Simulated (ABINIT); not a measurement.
# Infrared lines of CsCaBr₃

CsCaBr₃ (space group Pm3̄m, No. 221), a = 5.526 Å. The modes were computed with LDA in ABINIT, at the computed lattice constants. Each line is drawn with a width of 12 cm⁻¹, chosen for the plot; the lines are those of transverse modes, and the longitudinal ones of polar modes lie higher.

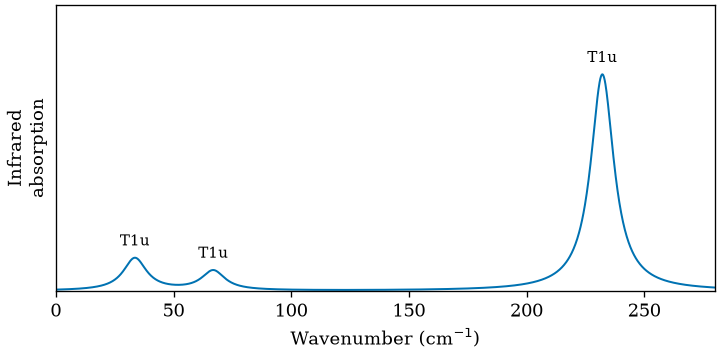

The primitive cell has five atoms, so there are 12 optical modes at the zone centre; they fall on four frequencies. In the infrared spectrum the T1u mode at 232.2 cm⁻¹ stands out. The vibrations raise the dielectric constant from 3.31 (electrons alone) to 12.94.

Whether CsCaBr₃ takes this structure at room conditions isn't tested here.

Wall times in the study that this comes from, which may hold more runs than are used here (ABINIT, LDA, CsCaBr3, 5 atoms, k-mesh 4×4×4, cutoff 30 Ha), on shared hosts:

| run | hardware | wall time |
| --- | --- | --- |
| single point | 4 MPI ranks of Arm Neoverse V1 | 44 s |
| zone-centre linear response | 4 MPI ranks of Arm Neoverse V1 | 10 min |
| zone-centre analysis | 1 thread of Arm Neoverse V1 | 0.52 s |

Each time is that of one step. Some steps read the files of earlier runs, which need not all be listed here.
